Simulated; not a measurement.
**Molecular dynamics of CH₂F₂GaN (part 1 of 2)**

- system: CH₂F₂GaN
- method: UKS PBE/6-31G*

The geometry comes from this level: PBE0-D4/def2-TZVP. Figures and captions count atoms from 1; the log counts them from 0 in places.

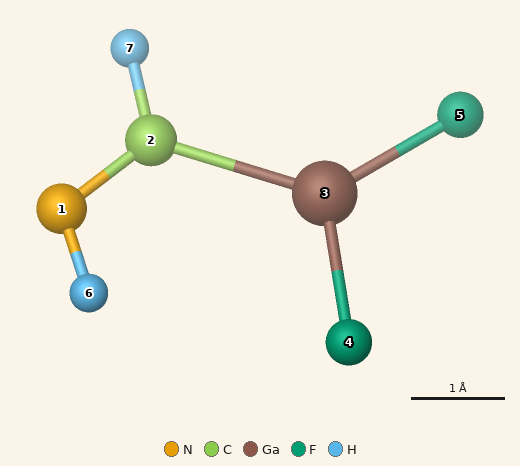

**Figure 1.** The structure as given in the input (ball-and-stick view, seen at a tilt; atoms are numbered from 1 in the order of the input). Sticks mark near contacts.

Key numbers

```csv
quantity,value
outcome,finished
mean temperature over the second half,182 K
trajectory,"30 steps, 30 fs"
ensemble,nvt_langevin
temperature in the input,300 K
time step,1 fs
potential energy (last step),−60348.8134 eV
SCF solution under orbital rotations (last step),stable
largest force (length of the vector) (last step),2.348 eV/Å
dipole moment (last step),1.81 D
hardware,"4 threads of Arm Neoverse V1, 23 GiB of memory available, shared host"
wall time,46 s (CPU time 2.9 min)
peak memory,0.17 GiB
```

Notes

So short a trajectory is not equilibrated. The logged temperature at the start can lie below the typed one, since it is counted over all degrees of freedom. The temperature stays far from the 300 K of the thermostat over the second half: the run isn't equilibrated.

Input file
```yaml
crystal:
  periodic: [false, false, false]
  atoms:
    - {symbol: N, position_ang: [-0.642179, -0.058257, 1.647001]}
    - {symbol: C, position_ang: [0.351793, 0.163287, 0.900801]}
    - {symbol: Ga, position_ang: [0.264155, -0.004194, -1.063218]}
    - {symbol: F, position_ang: [-1.281471, -0.482572, -1.728307]}
    - {symbol: F, position_ang: [1.498042, 0.251793, -2.264347]}
    - {symbol: H, position_ang: [-1.479604, -0.328516, 1.128687]}
    - {symbol: H, position_ang: [1.289284, 0.458469, 1.379372]}
basis:
  gaussian: {orbitals: "6-31G*"}
magnetization: {spin_polarized: true, initial_magnetization: 0}
hamiltonian: {xc: {name: PBE}}
md: {timestep: 1 fs, n_steps: 30, ensemble: nvt_langevin, temperature: 300, initial_velocities: maxwell_boltzmann, friction: 0.01, seed: 626}
```

Launch command:
```bash
dft run in.yaml --threads 4 --pin off --events-out ev --progress --plain --max-ram 10444MiB
```

Output
```
Functional definition: PBE
  name "PBE"
  cite "Perdew, Burke & Ernzerhof, Phys. Rev. Lett. 77, 3865 (1996) doi:10.1103/PhysRevLett.77.3865"
  parent pbe
  parameter kappa = 0.804
  parameter beta = 0.06672455060314922
  exchange = pbe_x(kappa = kappa, mu = beta*pi^2/3)
  correlation = pbe_c(beta = beta)
1075 factors; their error is unknown
mean field evaluation 1: about -60339.1618 eV, gradient 5.2e1 eV
mean field evaluation 2: about -60279.8060 eV, gradient 1.3e2 eV
mean field evaluation 4: about -60348.1396 eV, gradient 1.4e1 eV
mean field evaluation 8: about -60348.9346 eV, gradient 2.2e-1 eV
mean field evaluation 16: about -60348.8875 eV, gradient 1.4e-3 eV
mean field -60348.88749584 eV, -2217.7807095270 hartree, gradient 3.0e-5 eV, S^2 0.000000; 0 other end points of the search recorded, 0 dependent functions left out
the calculation of the forces begins
reference -60348.88754747 eV, -2217.7807114242 hartree; 32, 32 occupied and 67, 67 virtual orbitals, 1075 factors
md step     0: t =     0.00 fs  T =   257.1 K  F+E_penalty+E_count = -60348.88749584 eV  E_kin = 0.232668 eV  (32 SCF iters)
these checks for a lower state are left out or cut short: starts, cluster_reference, orbital_swaps, neighbouring_geometries, increment
1075 factors; their error is unknown
mean field -60348.89103106 eV, -2217.7808394440 hartree, gradient 2.4e-5 eV, S^2 0.000000; 0 other end points of the search recorded, 0 dependent functions left out
the calculation of the forces begins
reference -60348.89108280 eV, -2217.7808413452 hartree; 32, 32 occupied and 67, 67 virtual orbitals, 1075 factors
md step     1: t =     1.00 fs  T =   266.4 K  F+E_penalty+E_count = -60348.89103106 eV  E_kin = 0.241000 eV  (35 SCF iters)
[... from here on the SCF iterations and repeated set-up lines of each step are left out, up to the last step ...]
md step     2: t =     2.00 fs  T =   265.2 K  F+E_penalty+E_count = -60348.88946956 eV  E_kin = 0.239984 eV  (35 SCF iters)
md step     3: t =     3.00 fs  T =   217.3 K  F+E_penalty+E_count = -60348.87956673 eV  E_kin = 0.196653 eV  (36 SCF iters)
md step     4: t =     4.00 fs  T =   208.6 K  F+E_penalty+E_count = -60348.85685105 eV  E_kin = 0.188747 eV  (37 SCF iters)
md step     5: t =     5.00 fs  T =   193.2 K  F+E_penalty+E_count = -60348.82297691 eV  E_kin = 0.174843 eV  (37 SCF iters)
md step     6: t =     6.00 fs  T =   176.4 K  F+E_penalty+E_count = -60348.79104243 eV  E_kin = 0.159612 eV  (37 SCF iters)
md step     7: t =     7.00 fs  T =   150.6 K  F+E_penalty+E_count = -60348.77366219 eV  E_kin = 0.136264 eV  (37 SCF iters)
md step     8: t =     8.00 fs  T =   157.7 K  F+E_penalty+E_count = -60348.77273402 eV  E_kin = 0.142672 eV  (37 SCF iters)
md step     9: t =     9.00 fs  T =   177.4 K  F+E_penalty+E_count = -60348.77917570 eV  E_kin = 0.160541 eV  (37 SCF iters)
md step    10: t =    10.00 fs  T =   180.1 K  F+E_penalty+E_count = -60348.78699317 eV  E_kin = 0.162932 eV  (37 SCF iters)
md step    11: t =    11.00 fs  T =   223.2 K  F+E_penalty+E_count = -60348.79738866 eV  E_kin = 0.201944 eV  (37 SCF iters)
md step    12: t =    12.00 fs  T =   232.2 K  F+E_penalty+E_count = -60348.81803433 eV  E_kin = 0.210099 eV  (35 SCF iters)
md step    13: t =    13.00 fs  T =   256.6 K  F+E_penalty+E_count = -60348.84613338 eV  E_kin = 0.232166 eV  (34 SCF iters)
md step    14: t =    14.00 fs  T =   281.1 K  F+E_penalty+E_count = -60348.86261637 eV  E_kin = 0.254322 eV  (34 SCF iters)
md step    15: t =    15.00 fs  T =   262.5 K  F+E_penalty+E_count = -60348.85386088 eV  E_kin = 0.237471 eV  (35 SCF iters)
md step    16: t =    16.00 fs  T =   246.3 K  F+E_penalty+E_count = -60348.82760170 eV  E_kin = 0.222834 eV  (34 SCF iters)
md step    17: t =    17.00 fs  T =   210.6 K  F+E_penalty+E_count = -60348.80286624 eV  E_kin = 0.190561 eV  (34 SCF iters)
md step    18: t =    18.00 fs  T =   182.7 K  F+E_penalty+E_count = -60348.78729251 eV  E_kin = 0.165345 eV  (35 SCF iters)
md step    19: t =    19.00 fs  T =   168.7 K  F+E_penalty+E_count = -60348.77911342 eV  E_kin = 0.152670 eV  (35 SCF iters)
md step    20: t =    20.00 fs  T =   168.9 K  F+E_penalty+E_count = -60348.76757610 eV  E_kin = 0.152827 eV  (35 SCF iters)
md step    21: t =    21.00 fs  T =   142.8 K  F+E_penalty+E_count = -60348.75197288 eV  E_kin = 0.129213 eV  (35 SCF iters)
md step    22: t =    22.00 fs  T =   135.8 K  F+E_penalty+E_count = -60348.75630355 eV  E_kin = 0.122860 eV  (35 SCF iters)
md step    23: t =    23.00 fs  T =   155.2 K  F+E_penalty+E_count = -60348.78071439 eV  E_kin = 0.140462 eV  (35 SCF iters)
md step    24: t =    24.00 fs  T =   183.7 K  F+E_penalty+E_count = -60348.79797252 eV  E_kin = 0.166237 eV  (36 SCF iters)
md step    25: t =    25.00 fs  T =   189.2 K  F+E_penalty+E_count = -60348.79488436 eV  E_kin = 0.171221 eV  (37 SCF iters)
md step    26: t =    26.00 fs  T =   158.1 K  F+E_penalty+E_count = -60348.77949447 eV  E_kin = 0.143054 eV  (37 SCF iters)
md step    27: t =    27.00 fs  T =   144.8 K  F+E_penalty+E_count = -60348.77188206 eV  E_kin = 0.131008 eV  (36 SCF iters)
md step    28: t =    28.00 fs  T =   167.1 K  F+E_penalty+E_count = -60348.78655198 eV  E_kin = 0.151235 eV  (37 SCF iters)
md step    29: t =    29.00 fs  T =   194.9 K  F+E_penalty+E_count = -60348.80916876 eV  E_kin = 0.176330 eV  (37 SCF iters)
these checks for a lower state are left out or cut short: starts, cluster_reference, orbital_swaps, neighbouring_geometries, increment
1075 factors; their error is unknown
mean field -60348.81335359 eV, -2217.7779848494 hartree, gradient 8.8e-6 eV, S^2 0.000000; 0 other end points of the search recorded, 0 dependent functions left out
the calculation of the forces begins
reference -60348.81340485 eV, -2217.7779867333 hartree; 32, 32 occupied and 67, 67 virtual orbitals, 1075 factors
1075 factors; their error is unknown
mean field evaluation 256: about -60348.0452 eV, gradient 1.4e1 eV
mean field -60348.81335359 eV, -2217.7779848494 hartree, gradient 1.5e-5 eV, S^2 0.000000; 1 other end points of the search recorded, 0 dependent functions left out
the calculation of the forces begins
reference -60348.81340485 eV, -2217.7779867333 hartree; 32, 32 occupied and 67, 67 virtual orbitals, 1075 factors
md step    30: t =    30.00 fs  T =   205.7 K  F+E_penalty+E_count = -60348.81335359 eV  E_kin = 0.186100 eV  (34 SCF iters)
```

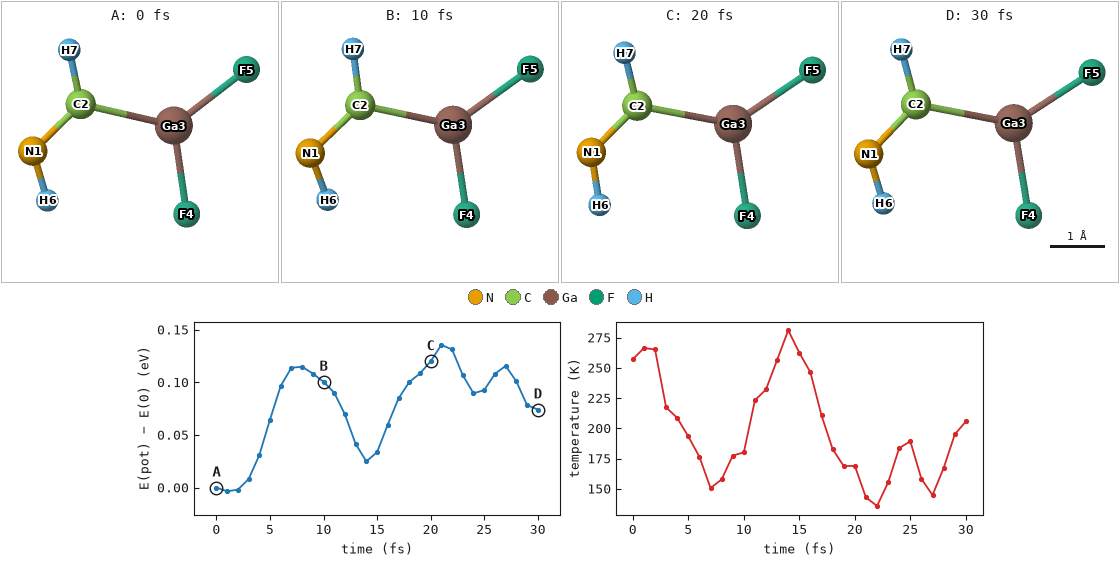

**Figure 2.** Frames of the molecular dynamics (ball-and-stick, seen at a tilt) above the curves, on which the letters mark them. The trajectory kept here has 31 frames over 30 fs. The temperature starts at 257 K, ranges from 136 to 281 K and averages 182 K over the second half. The potential energy ends 0.074 eV above its first value. After an unweighted best fit of the last frame on the first, the root-mean-square displacement is 0.11 Å.

```
Total energy: -60348.81340485 eV, -2217.7779867333 hartree
Atom 0 at    -0.624443    -0.181032     1.793638 Å, force     1.947383     0.824400    -1.019954 eV/Å
Atom 1 at     0.348468     0.169216     0.989104 Å, force    -1.445813    -0.514223     0.906951 eV/Å
Atom 2 at     0.274150     0.050424    -1.067763 Å, force    -0.870657    -0.394343     0.322040 eV/Å
Atom 3 at    -1.313961    -0.498052    -1.728797 Å, force     0.658097     0.289495     0.382457 eV/Å
Atom 4 at     1.470823     0.149101    -2.348040 Å, force     0.142286     0.097715     0.043914 eV/Å
Atom 5 at    -1.466983    -0.458543     1.292154 Å, force    -0.502352    -0.271415    -0.431491 eV/Å
Atom 6 at     1.270242     0.514068     1.487379 Å, force     0.071056    -0.031630    -0.203917 eV/Å
Dipole moment:     0.118239     0.141499     0.327851 e Å
```

Trajectory as extended XYZ (Å, eV, eV/Å), 31 frames, from step=0 to step=30
```
7
Properties=species:S:1:pos:R:3:forces:R:3 step=0 time_fs=0.0 energy=-60348.88750 temperature=257.1
N    -0.6422   -0.0583    1.6470   -0.5136  -0.0644   1.0707
C     0.3518    0.1633    0.9008    0.5736   0.1215  -0.5178
Ga    0.2642   -0.0042   -1.0632    0.1341   0.0496   0.1702
F    -1.2815   -0.4826   -1.7283   -0.4514  -0.1364  -0.1499
F     1.4980    0.2518   -2.2643    0.3830   0.0787  -0.3823
H    -1.4796   -0.3285    1.1287   -0.4573  -0.1491  -0.3012
H     1.2893    0.4585    1.3794    0.3317   0.1001   0.1104
7
Properties=species:S:1:pos:R:3:forces:R:3 step=1 time_fs=1.0 energy=-60348.89103 temperature=266.4
N    -0.6470   -0.0658    1.6542    0.1457   0.1619   0.7035
C     0.3508    0.1618    0.8987    0.0219   0.0390  -0.2895
Ga    0.2644   -0.0023   -1.0624    0.1819   0.0610   0.0365
F    -1.2813   -0.4810   -1.7264   -0.4592  -0.1383  -0.1582
F     1.4999    0.2476   -2.2704    0.2844   0.0579  -0.2702
H    -1.4752   -0.3165    1.1183   -0.6083  -0.2627  -0.3250
H     1.2901    0.4704    1.3525    0.4336   0.0811   0.3029
7
Properties=species:S:1:pos:R:3:forces:R:3 step=2 time_fs=2.0 energy=-60348.88947 temperature=265.2
N    -0.6511   -0.0738    1.6625    0.4514   0.2826   0.1417
C     0.3502    0.1610    0.8971   -0.4125  -0.0251  -0.0223
Ga    0.2646   -0.0003   -1.0614    0.2299   0.0719  -0.0976
F    -1.2814   -0.4797   -1.7244   -0.4583  -0.1375  -0.1617
F     1.5024    0.2435   -2.2764    0.1810   0.0373  -0.1538
H    -1.4781   -0.3086    1.1053   -0.4142  -0.2645  -0.1399
H     1.2947    0.4813    1.3287    0.4226   0.0354   0.4336
7
Properties=species:S:1:pos:R:3:forces:R:3 step=3 time_fs=3.0 energy=-60348.87957 temperature=217.3
N    -0.6540   -0.0812    1.6714    0.5204   0.3415  -0.4982
C     0.3495    0.1601    0.8956   -0.5787  -0.0149   0.3108
Ga    0.2648    0.0018   -1.0605    0.2743   0.0780  -0.2257
F    -1.2815   -0.4790   -1.7225   -0.4496  -0.1336  -0.1613
F     1.5054    0.2397   -2.2816    0.0806   0.0190  -0.0414
H    -1.4837   -0.3027    1.0905   -0.0701  -0.2215   0.1631
H     1.3038    0.4918    1.3112    0.2231  -0.0685   0.4527
7
Properties=species:S:1:pos:R:3:forces:R:3 step=4 time_fs=4.0 energy=-60348.85685 temperature=208.6
N    -0.6566   -0.0873    1.6805    0.6056   0.4048  -1.0785
C     0.3487    0.1589    0.8943   -0.4954   0.0774   0.7200
Ga    0.2647    0.0037   -1.0594    0.3331   0.0816  -0.3621
F    -1.2818   -0.4788   -1.7210   -0.4371  -0.1279  -0.1580
F     1.5087    0.2364   -2.2867   -0.0291   0.0008   0.0802
H    -1.4863   -0.2973    1.0766    0.1806  -0.2019   0.4310
H     1.3172    0.5035    1.3004   -0.1576  -0.2347   0.3674
7
Properties=species:S:1:pos:R:3:forces:R:3 step=5 time_fs=5.0 energy=-60348.82298 temperature=193.2
N    -0.6586   -0.0927    1.6896    0.6814   0.4637  -1.5628
C     0.3474    0.1579    0.8939   -0.3600   0.1710   1.0687
Ga    0.2643    0.0057   -1.0583    0.3998   0.0846  -0.5003
F    -1.2821   -0.4789   -1.7201   -0.4207  -0.1206  -0.1519
F     1.5120    0.2333   -2.2925   -0.1458  -0.0172   0.2098
H    -1.4876   -0.2925    1.0662    0.3608  -0.1947   0.6542
H     1.3304    0.5125    1.2927   -0.5154  -0.3868   0.2824
7
Properties=species:S:1:pos:R:3:forces:R:3 step=6 time_fs=6.0 energy=-60348.79104 temperature=176.4
N    -0.6601   -0.0984    1.6980    0.7214   0.5192  -1.9356
C     0.3458    0.1569    0.8947   -0.3785   0.1915   1.2664
Ga    0.2640    0.0080   -1.0574    0.4455   0.0825  -0.6301
F    -1.2830   -0.4799   -1.7193   -0.3845  -0.1070  -0.1375
F     1.5151    0.2308   -2.2987   -0.2576  -0.0334   0.3334
H    -1.4895   -0.2879    1.0602    0.4922  -0.2006   0.8266
H     1.3353    0.5163    1.2865   -0.6384  -0.4522   0.2767
7
Properties=species:S:1:pos:R:3:forces:R:3 step=7 time_fs=7.0 energy=-60348.77366 temperature=150.6
N    -0.6608   -0.1041    1.7051    0.8008   0.5886  -2.1109
C     0.3437    0.1560    0.8966   -0.5288   0.1511   1.3153
Ga    0.2638    0.0104   -1.0566    0.4652   0.0745  -0.7489
F    -1.2845   -0.4816   -1.7184   -0.3309  -0.0882  -0.1167
F     1.5180    0.2287   -2.3046   -0.3577  -0.0471   0.4434
H    -1.4887   -0.2823    1.0604    0.4818  -0.2433   0.8757
H     1.3307    0.5163    1.2815   -0.5304  -0.4357   0.3421
```
